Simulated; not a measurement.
## Bands, cutoff and cost in G0W0 for GaSe (layers cut from the bulk crystal)

How do accuracy and time trade against each other in G0W0 on GaSe (layers cut from the bulk crystal)?

Main program and level: unnamed code; G0W0 on PBEsol, plane waves, PAW; PAW set soft_1.

### 1. Starting point

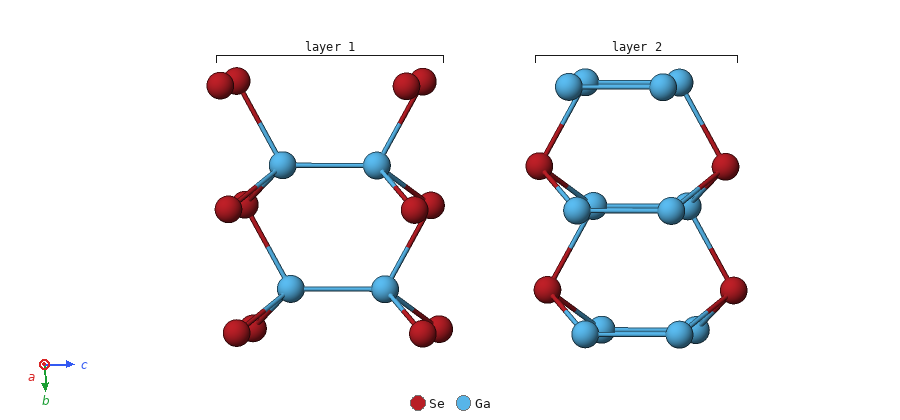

Start, viewed from the side, with the c axis across the page; selenium red, gallium blue. 1×2×1 cells are drawn. Bonds to atoms that aren't drawn are left out. Some periodic images of atoms are drawn too.

The cell holds 8 atoms: 4 Se and 4 Ga. Its edges and angles: a = 3.709 Å, b = 3.709 Å, c = 48.300 Å, α = 90.0°, β = 90.0°, γ = 120.0°. It derives from GaSe. Regions: layer 1, 4 atoms (2 Se and 2 Ga); layer 2, 4 atoms (2 Se and 2 Ga). Vacuum lies along c.

The structure was relaxed with PBEsol-D3(BJ). The runs that relaxed it are not among those shown. The Coulomb interaction is cut off across the vacuum.

### 2. 306 empty bands, screening to 38 eV

G0W0 replaces the xc potential by the self-energy, built once from these orbitals. Only a window of levels is corrected, while the sums run over the empty bands that the input names. This step takes PAW set soft_1 files.

input.yaml

```yaml
crystal:
  lattice:
    - [3.7091203501, 0.0, 0.0]
    - [-1.8545601751, 3.2121924489, 0.0]
    - [0.0, 0.0, 48.3]
  atoms:
    - { symbol: Se, position: [0.0, 0.0, 0.3702524562] }
    - { symbol: Ga, position: [0.3333333333, 0.6666666667, 0.3946932496] }
    - { symbol: Ga, position: [0.3333333333, 0.6666666667, 0.4446893656] }
    - { symbol: Se, position: [0.0, 0.0, 0.4690840314] }
    - { symbol: Se, position: [0.3333333333, 0.6666666667, 0.5309082546] }
    - { symbol: Ga, position: [0.0, 0.0, 0.5553052514] }
    - { symbol: Ga, position: [0.0, 0.0, 0.6053024117] }
    - { symbol: Se, position: [0.3333333333, 0.6666666667, 0.6297475438] }
  periodic: [true, true, false]
kpoints:
  mp_grid: { grid: [6, 6, 1] }
hamiltonian:
  xc: pbesol
  pseudopotentials: { kind: paw, paw: { folder: soft_1 }, xc_functional: pbe }
scf:
  occupations: { method: fixed }
gw:
  n_empty_bands: 306
  ecut_chi: 38
  qp_bands: [v2, c2]
  qp_kpoints: band_edges
  screening: { model: contour_deformation }
```

Run with:

```
$ dft run input.yaml --threads 3 --pin off --max-ram 92160MiB --backend cuda --events-out ev --progress --plain --runs-dir out --devices 1 --max-vram 13GiB
```

Numbers of over 12 decimals in the logs are rounded to 6 here.

What it wrote:

```text
Warning: the atoms were moved onto the symmetric positions of the space group found under crystal.symmetry.tolerance 1.0e-5 (fractional; no operation is sought that the atoms, as they stand in a round, miss by more than twice it, and no atom is moved by as much as it), and the run uses the moved positions. Before a round's move an operation carried an atom to 2.11e-4 Å from where it should land, the largest such dist [...]
GPUs: using 1 of 1 available (devices: 1).
Engine: dft, x86_64-unknown-linux-gnu
Pseudopotentials: kind: paw
Pseudopotential: Se, paw, valence charge 16, recommended cutoff 420 eV (normal), soft_1/Se.paw
Pseudopotential: Ga, paw, valence charge 13, recommended cutoff 420 eV (normal), soft_1/Ga.paw
Functional definition: PBEsol
  exchange = pbesol_x
  correlation = pbesol_c
device memory: the entry about to start is reckoned to put 5.0 GiB on a device that reports 47.7 GiB free (of which the cap on the GPU budget leaves the run 13.0 GiB)
GPU FFT provider: cuFFT
GPU libraries: cuBLAS 13.8.2, cuFFT 12.4.0, cuSOLVER 12.3.4
Crystal: 8 atoms, lattice volume = 575.466 Å³
Basis set: ecut = 420 eV, 11309 PW (Γ)
Bands: 70, of which v1, the nominal top of the filled ones, is band 58 counted from 1 (57 counted from 0)
Symmetry: 12 space group operations
Space group: P-3m1 (ITA 164), of the structure as read, at distance tolerance 8.3e-5 Å
k-points: 7 of 36
Non-local potential: Se, projectors of the file, l = 0: 2, l = 1: 2, l = 2: 3, l = 3: 1
Non-local potential: Ga, projectors of the file, l = 0: 2, l = 1: 2, l = 2: 3, l = 3: 1
PAW form: soft (Blöchl's): semilocal exchange-correlation on the pseudo side does not see the compensation charge
PAW frozen core: Se, regenerated for the run's functional, and the local potential with it (the file was generated under x = pbe(κ = 0.804, μ = 0.219515), c = pbe(β = 0.066725))
PAW frozen core: Ga, regenerated for the run's functional, and the local potential with it (the file was generated under x = pbe(κ = 0.804, μ = 0.219515), c = pbe(β = 0.066725))
PAW one-centre angular grid: Se, 590 points (default); XC on 64 Gauss nodes
PAW one-centre angular grid: Ga, 590 points (default); XC on 64 Gauss nodes
Initial density: superposition of atomic densities (neutral atoms: chi_scale 0, normalization atom)
Initial wavefunctions: pseudopotential atomic-orbital guess
GPU buffer pool allocated for 202500 grid points (all kernels)
GPU transforms: local potential and band sums: pruned to the plane-wave sphere, on 25×25×324
Functional: x = pbesol(κ = 0.804, μ = 0.123457), c = pbesol(β = 0.046)
iter 1 solved again at ethr=1.69e-3 eV; its pass at ethr=3.10e-3 eV (dr2=1.96e0 eV) is discarded
SCF iter   1: F=—  HF=-36674.512123 eV  |F-HF|=—  |Δ(HF+E_count)|=         —  Δρ=1.96e-2  dr2=1.97e0  ethr=1.69e-3  ⟨swp⟩=1.1  Hψ=2339  notcnv=0  defer=61
preconditioner: auto → Resta (q_TF=auto, 2.089 Å⁻¹)  ε∞=1.9  [insulator: Δε(μ)=1.820 eV  Ē_g=14.386 eV  n_scr=98 (ndim 8)  ℏωp=13.5 eV  f_vac=0.667  ε∞_Penn≈1.9  vacuum switching on, ρ_ref=1.5e-2 e/Å³]
SCF iter   2: F=—  HF=-36674.100625 eV  |F-HF|=—  |Δ(HF+E_count)|=   4.11e-1  Δρ=1.11e-2  dr2=4.60e-1  ethr=1.69e-3  ⟨swp⟩=2.4  Hψ=738  notcnv=0  defer=62
SCF iter   3: F=—  HF=-36674.093412 eV  |F-HF|=—  |Δ(HF+E_count)|=   7.21e-3  Δρ=3.78e-3  dr2=2.19e-1  ethr=3.97e-4  ⟨swp⟩=4.0  Hψ=984  notcnv=0  defer=70
SCF iter   4: F=—  HF=-36674.046388 eV  |F-HF|=—  |Δ(HF+E_count)|=   4.70e-2  Δρ=1.07e-3  dr2=1.72e-2  ethr=1.89e-4  ⟨swp⟩=3.6  Hψ=761  notcnv=0  defer=70
SCF iter   5: F=—  HF=-36674.046350 eV  |F-HF|=—  |Δ(HF+E_count)|=   3.76e-5  Δρ=5.73e-4  dr2=1.83e-2  ethr=1.48e-5  ⟨swp⟩=3.9  Hψ=806  notcnv=0  defer=70
SCF iter   6: F=—  HF=-36674.044438 eV  |F-HF|=—  |Δ(HF+E_count)|=   1.91e-3  Δρ=2.26e-4  dr2=4.47e-4  ethr=1.48e-5  ⟨swp⟩=2.6  Hψ=570  notcnv=0  defer=70
SCF iter   7: F=—  HF=-36674.044554 eV  |F-HF|=—  |Δ(HF+E_count)|=   1.17e-4  Δρ=8.96e-5  dr2=3.36e-5  ethr=3.85e-7  ⟨swp⟩=2.3  Hψ=813  notcnv=0  defer=70
SCF iter   8: F=—  HF=-36674.044586 eV  |F-HF|=—  |Δ(HF+E_count)|=   3.15e-5  Δρ=3.09e-5  dr2=6.93e-6  ethr=2.89e-8  ⟨swp⟩=3.0  Hψ=970  notcnv=0  defer=65
SCF iter   9: F=—  HF=-36674.044589 eV  |F-HF|=—  |Δ(HF+E_count)|=   2.99e-6  Δρ=1.09e-5  dr2=2.51e-6  ethr=5.97e-9  ⟨swp⟩=3.1  Hψ=979  notcnv=0  defer=65
SCF iter  10: F=—  HF=-36674.044588 eV  |F-HF|=—  |Δ(HF+E_count)|=   2.28e-7  Δρ=4.52e-6  dr2=1.44e-7  ethr=2.17e-9  ⟨swp⟩=2.4  Hψ=878  notcnv=0  defer=65
SCF iter  11: F=-36674.044588 eV  HF=-36674.044588 eV  |F-HF|=7.54e-9  |Δ(HF+E_count)|=   6.93e-8  Δρ=1.06e-6  dr2=9.76e-9  ethr=8.62e-11  ⟨swp⟩=18.1  Hψ=2898  notcnv=0
SCF 1 converged in 11 iterations: F = -36674.044588 eV  dr2 = 9.76e-9
  greatest PAW one-centre occupation: 1.000 electrons in one spin orbital (limit 2), on the Se atom at site 4 (counted from 0), in its partial waves of l = 2
device memory: the entry about to start is reckoned to put 6.0 GiB (of the 6.1 GiB reckoned in all, the device holds 0.1 GiB already) on a device that reports 44.3 GiB free (of which the cap on the GPU budget leaves the run 12.9 GiB)
NSCF: frozen V_eff on 7 k-points
the band table was solved once the SCF had ended and its energy, with any forces and stress, was formed, with the checks that follow a solve (2260 applications of the Hamiltonian). They found nothing against the state; the energy, forces and stress were not computed again (output.eigenvalues in the input reference)
device memory: the entry about to start is reckoned to put 5.9 GiB on a device that reports 44.4 GiB free (of which the cap on the GPU budget leaves the run 13.0 GiB)
NSCF: frozen V_eff on 7 k-points
G₀W₀ screening: q 1/7
[... further progress lines ...]
SCF converged after 11 iterations
Free energy (F): -36674.044588 eV
Harris-Foulkes:  -36674.044588 eV  (|F-HF|=7.54e-9)
Internal energy: -36674.044588 eV  (E = F + TS)
E sigma→0 (E₀):  -36674.044588 eV
Fermi energy:    -5.468964 eV
--- Per-component energies (eV) ---
  E_band       = -3302.923783
  E_kinetic    = 892.486236
  E_local      = -736934.976461  (includes V_loc(G=0)·N_el)
  E_nonlocal   = -1781.472496
  E_hartree    = 368743.541906
  E_xc         = -590.292964
  E_vxc        = -586.226334  (∫ρ·V_xc dr)
  E_paw        = -16150.420613  (= ΣΔE_a)
  E_vpaw       = -2379.853453  (= ΣTr[D̂ρ^β])
  E_aug_tail   = -0.002306  (compensation charges beyond the density's cutoff)
  E_ewald      = 349139.606385
  E_core_change = 7.485724  (= ΣΔE_core)
  E_smearing   = -0.000000  (= −TS)
  E_closure    = 0.000000  (closes the sum)
  Σ components = -36674.044588   (vs F -36674.044588, Δ=0.00e0)
--- Band table (eV; the first three rows and the last of 7) ---
  k-point 0: bands = [... 54 lower, -6.1978, -6.1294, -6.1294, -5.4690, -3.7415, -3.1286, -2.7255, -2.6374, ... 8 higher]
  k-point 1: bands = [... 54 lower, -6.6076, -6.5089, -6.0754, -5.5006, -2.5666, -2.4978, -2.4431, -2.2092, ... 8 higher]
  k-point 2: bands = [... 54 lower, -7.2510, -7.1282, -6.4725, -6.3626, -3.5835, -3.1803, -3.1539, -2.8403, ... 8 higher]
  k-point 6: bands = [... 54 lower, -7.5662, -7.5662, -7.1366, -7.1366, -3.6298, -3.2166, -2.3590, -2.3590, ... 8 higher]
  ° read free of the cell's end (the report's vacuum.weakly_bound_levels)
--- G₀W₀: contour deformation, 6 samples at zero and on the imaginary axis and 2 off it, 36 q-points, 306 empty bands' worth ---
  eigenvalues of the whole cell's RPA ε∞ on this k-mesh (on a slab, of 1 + 4πα/V) = 1.2740, 3.6218, 3.6218; static W/v taken at q = 0 is 0.416364
  gw.qp_kpoints: band_edges: 5 of 7 stored k-points solved, in 1 pass; an edge of the gap read off the rows below is read off those points alone
    valence top: of the k-points left out ik 4 came nearest to being solved in a further pass, in band 58 (counted from 1, as in the quasiparticle table): it holds the edge there only if its correction is more favourable than any solved in that band by at least 0.535 eV; those differ by 0.165 eV
    conduction bottom: of the k-points left out ik 5 came nearest to being solved in a further pass, in band 59 (counted from 1, as in the quasiparticle table): it holds the edge there only if its correction is more favourable than any solved in that band by at least 0.624 eV; those differ by 0.592 eV
    ik  band        ε_KS         Σx   Σc(E_QP)       V_xc       Z   E_QP_lin       E_QP  E_QP is
     0    57     -6.1294   -18.5339     2.0132   -16.3645  0.7672    -6.2861    -6.2857  root
     0    58     -5.4690   -16.0399     1.4244   -14.4884  0.7716    -5.5962    -5.5959  root
     0    59     -3.7415   -10.6079    -3.0570   -14.6676  0.7890    -2.7230    -2.7388  root
     0    60     -3.1286   -10.7391    -3.1209   -14.9047  0.7818    -2.0577    -2.0840  root
     1    57     -6.0754   -16.0870     1.7694   -14.0395  0.7636    -6.3550    -6.3536  root
     1    58     -5.5006   -16.6643     1.6315   -14.8721  0.7698    -5.6617    -5.6613  root
     1    59     -2.5666   -10.4247    -3.3421   -14.8340  0.7769    -1.4763    -1.4995  root
     1    60     -2.4978    -8.6469    -3.4786   -13.0319  0.7805    -1.5750    -1.5914  root
     2    57     -6.4725   -16.0827     1.7955   -14.0421  0.7608    -6.7186    -6.7175  root
     2    58     -6.3626   -16.2833     1.8097   -14.2320  0.7617    -6.6053    -6.6043  root
     2    59     -3.5835    -7.7782    -3.2300   -11.6409  0.7877    -2.9445    -2.9508  root
     2    60     -3.1803    -8.1989    -3.2601   -12.1632  0.7817    -2.4669    -2.4762  root
     3    57     -7.3438   -16.5051     2.2482   -13.9449  0.7425    -7.6585    -7.6557  root
     3    58     -7.0461   -15.7043     1.8854   -13.5267  0.7557    -7.3395    -7.3383  root
     3    59     -3.7942    -9.3757    -3.0803   -13.3465  0.7866    -2.8913    -2.9037  root
     3    60     -3.6943    -8.2980    -3.1411   -12.0248  0.7859    -3.1034    -3.1087  root
     6    57     -7.1366   -16.7398     2.2114   -14.2548  0.7510    -7.4118    -7.4103  root
     6    58     -7.1366   -16.7398     2.2114   -14.2548  0.7510    -7.4118    -7.4103  root
     6    59     -3.6298    -6.9887    -3.1691   -10.6326  0.7861    -3.1515    -3.1550  root
     6    60     -3.2166    -7.4379    -3.2459   -11.2077  0.7802    -2.6879    -2.6929  root
```

It took 34 s on 1 × NVIDIA H100 80GB HBM3 (shared by 6 runs) with 3 threads of AMD EPYC 7R13 (Zen 3), shared host; peak memory 1.8 GiB.

This step gave:

```yaml
bands_summed: 364
plane_waves_in_the_screening_matrix: 283
q_points_in_the_mesh: 36
g0w0_gap_on_the_mesh: 2.441 eV
k_of_the_valence_top: 0, 0, 0
k_of_the_conduction_bottom: 0.3333, 0.3333, 0
starting_gap_on_the_mesh: 1.675 eV
z_at_the_valence_top: 0.7716
z_at_the_conduction_bottom: 0.7861
least_direct_g0w0_gap_on_the_computed_points: 2.857 eV
```

The gap on the mesh goes from 1.67 eV to 2.44 eV, a correction of +0.77 eV, though a band edge has moved to another state.

### 3. 765 empty bands, screening to 70 eV

Bands and screening cutoff are moved together, since each hides the error of the other.

input.yaml, as its differences from that of step 2:

```diff
@@ -22,5 +22,6 @@
   occupations: { method: fixed }
+  convergence: { dr2_threshold: 1.0e-10 }
 gw:
-  n_empty_bands: 306
-  ecut_chi: 38
+  n_empty_bands: 765
+  ecut_chi: 70.0
   qp_bands: [v2, c2]
```

What it wrote:

```text
[...]
GPUs: using 1 of 1 available (devices: 1).
[...]
GPU FFT provider: cuFFT
GPU libraries: cuBLAS 13.8.2, cuFFT 12.4.0, cuSOLVER 12.3.4
Crystal: 8 atoms, lattice volume = 575.466 Å³
Basis set: ecut = 420 eV, 11309 PW (Γ)
Bands: 70, of which v1, the nominal top of the filled ones, is band 58 counted from 1 (57 counted from 0)
[... 1 set-up line as in the run before ...]
[...]
k-points: 7 of 36
[...]
GPU buffer pool allocated for 202500 grid points (all kernels)
[...]
SCF iter  15: F=-36674.044588 eV  HF=-36674.044588 eV  |F-HF|=5.82e-11  |Δ(HF+E_count)|=  7.28e-11  Δρ=3.88e-8  dr2=3.77e-11  ethr=1.00e-12  ⟨swp⟩=1.9  Hψ=1122  notcnv=0
SCF 1 converged in 15 iterations: F = -36674.044588 eV  dr2 = 3.77e-11
[...]
NSCF: frozen V_eff on 7 k-points
[...]
WARN: eigensolver did not converge (k=2): 2 band(s) unlocked after 6 eigensolves, warm-restarted (20 sweeps on the last) at ethr=1.32e-11 eV (storage-precision floor; scheduled 1.00e-12 eV) (lowest unlocked band 826, counted from 0; max residual 9.96e-5 eV among the unlocked bands, 9.96e-5 eV over every band; other slots of this pass that fall short are told together in one closing line; warning suppressed until the next SCF loop or pass starts)
G₀W₀ screening: q 1/7
[... further progress lines ...]
SCF converged after 15 iterations
Free energy (F): -36674.044588 eV
[...]
Internal energy: -36674.044588 eV  (E = F + TS)
E sigma→0 (E₀):  -36674.044588 eV
Fermi energy:    -5.469010 eV
[...]
band pass: the eigensolver left bands unlocked in 1 slot; of largest residual, k=2: 1 band unlocked, the lowest band 827 (counted from 1), max residual 9.89e-5 eV over all its bands; `*` marks the rows of those k-points, and any row can be off: every row's sums read bands of every k-point
  bands read: the sum over 823 bands ends inside a degenerate multiplet in 1 slot, whose members it reads at an even weight; the widest, k=0: bands 823 to 824 (counted from 1) at 1/2 each
[...]
0    57     -6.1295   -18.5339     1.6993   -16.3645  0.7620    -6.6032    -6.5995  root
     0    58     -5.4690   -16.0399     1.1319   -14.4884  0.7667    -5.8911    -5.8885  root
     0    59     -3.7415   -10.6079    -3.3133   -14.6677  0.7853    -2.9872    -2.9951  root
     0    60     -3.1286   -10.7391    -3.3921   -14.9047  0.7777    -2.3441    -2.3552  root
     1    57     -6.0755   -16.0870     1.4889   -14.0395  0.7596    -6.6401    -6.6341  root
     1    58     -5.5007   -16.6643     1.3195   -14.8721  0.7649    -5.9768    -5.9733  root
     1    59     -2.5667   -10.4247    -3.6294   -14.8339  0.7735    -1.7758    -1.7869  root
     1    60     -2.4979    -8.6468    -3.7265   -13.0319  0.7781    -1.8313    -1.8393  root
     2    57     -6.4725   -16.0827     1.5100   -14.0421  0.7571    -7.0087    -7.0031  root *
     2    58     -6.3627   -16.2833     1.5160   -14.2320  0.7578    -6.9035    -6.8980  root *
     2    59     -3.5836    -7.7782    -3.4009   -11.6409  0.7866    -3.1186    -3.1218  root *
     2    60     -3.1804    -8.1989    -3.4505   -12.1632  0.7801    -2.6621    -2.6667  root *
[...]
6    57     -7.1367   -16.7398     1.9265   -14.2548  0.7472    -7.7024    -7.6952  root
     6    58     -7.1367   -16.7398     1.9265   -14.2548  0.7472    -7.7024    -7.6952  root
     6    59     -3.6299    -6.9888    -3.3000   -10.6326  0.7857    -3.2843    -3.2861  root
     6    60     -3.2167    -7.4380    -3.3861   -11.2076  0.7796    -2.8306    -2.8331  root
```

Elapsed: 70 s, on 1 × NVIDIA H100 80GB HBM3 (shared by 6 runs) with 3 threads; peak memory 3.1 GiB; 1.8 min of CPU time.

Numbers from this step:

```
bands summed                                 : 823
plane waves in the screening matrix          : 827
q-points in the mesh                         : 36
G0W0 gap on the mesh                         : 2.602 eV
k of the valence top                         : 0, 0, 0
k of the conduction bottom                   : 0.3333, 0.3333, 0
starting gap on the mesh                     : 1.675 eV
Z at the valence top                         : 0.7667
Z at the conduction bottom                   : 0.7857
least direct G0W0 gap on the computed points : 2.893 eV
```

Against the run with 6×6×1 mesh, 306 empty bands, screening to 38 eV, PAW set soft_1 files, the gap moves by +0.16 eV.

### 4. Side by side

Times are wall times on 1 × NVIDIA H100 80GB HBM3 (shared by 6 runs) with 3 threads of AMD EPYC 7R13 (Zen 3), shared host, good to a factor of about two.

```csv
mesh,files,frequency,bands summed,cutoff (eV),start (eV),G0W0 (eV),time,host memory (GiB)
6×6×1,PAW set soft_1,contour deformation,364,38,1.675,2.441,34 s,1.8
6×6×1,PAW set soft_1,contour deformation,823,70,1.675,2.602,70 s,3.1
```

The parts of the quasiparticle energy at the two band edges (eV; QP = start + Σx + Σc − Vxc):

```
      run               edge  start      Σx     Σc     Vxc     Z     QP
364 bands        valence top  -5.47  -16.04   1.42  -14.49  0.77  -5.60
364 bands  conduction bottom  -3.63   -6.99  -3.17  -10.63  0.79  -3.15
823 bands        valence top  -5.47  -16.04   1.13  -14.49  0.77  -5.89
823 bands  conduction bottom  -3.63   -6.99  -3.30  -10.63  0.79  -3.29
```

 Where G0W0 reorders the edges (364 bands and 823 bands), the two states listed lie further apart at the start than the starting gap.

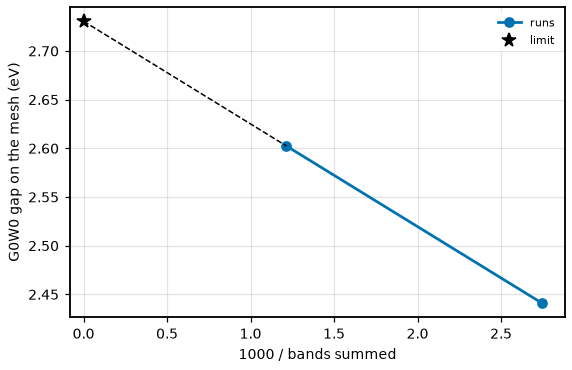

The gap against one over the number of bands; the dashed line carries the two highest rungs to the limit.

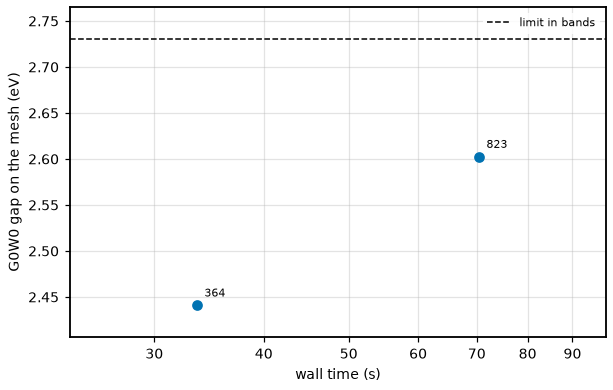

Result against wall time.

### 5. Outcome

```json
{"364 bands, 38 eV": "2.441 eV", "823 bands, 70 eV": "2.602 eV", "estimated limit in bands and cutoff": "2.73 eV", "mesh and start": "6×6×1, PBEsol"}
```

What this shows: A line in one over the bands through the two rungs gives 2.73 eV, +0.13 eV from the top rung; with two points alone it is an unchecked estimate. The rungs stand 0.29 eV (364 bands) and 0.13 eV (823 bands) from it. From 364 to 823 bands the gap moves by +0.16 eV while the time grows 2.1-fold. Σc changes by −0.29 eV at the valence top and −0.13 eV at the conduction bottom, so the valence edge carries most of the change. The 6×6×1 mesh misses a band edge: over a band path and its finer mesh (run apart) the PBEsol gap is 1.61 eV, so the G0W0 gap over the zone may lie about 0.06 eV below its value on the mesh. The mesh in the plane is coarse for a sheet; gap and any exciton binding can still move on denser ones. The many-body steps are scalar-relativistic: spin-orbit coupling is not in them.

[Paths, hosts, dates, memory and timing lines, banners, echoed tables and standing remarks are left out of the program output.]

[Logs are printed without paths, hosts, clocks, repeated set-up lines and the standing remarks that a program may print on its own settings, such as how far it seeks lower states.]

[Runs of the session that timed out or met a known fault of the program may be left out.]

[Cells called generated may have been cut or substituted from an entry of the Crystallography Open Database or the Materials Project.]

[Hosts, paths, dates, database ids (printed as entryN), source tags and the programs' standing remarks are cut or masked in the printed files.]
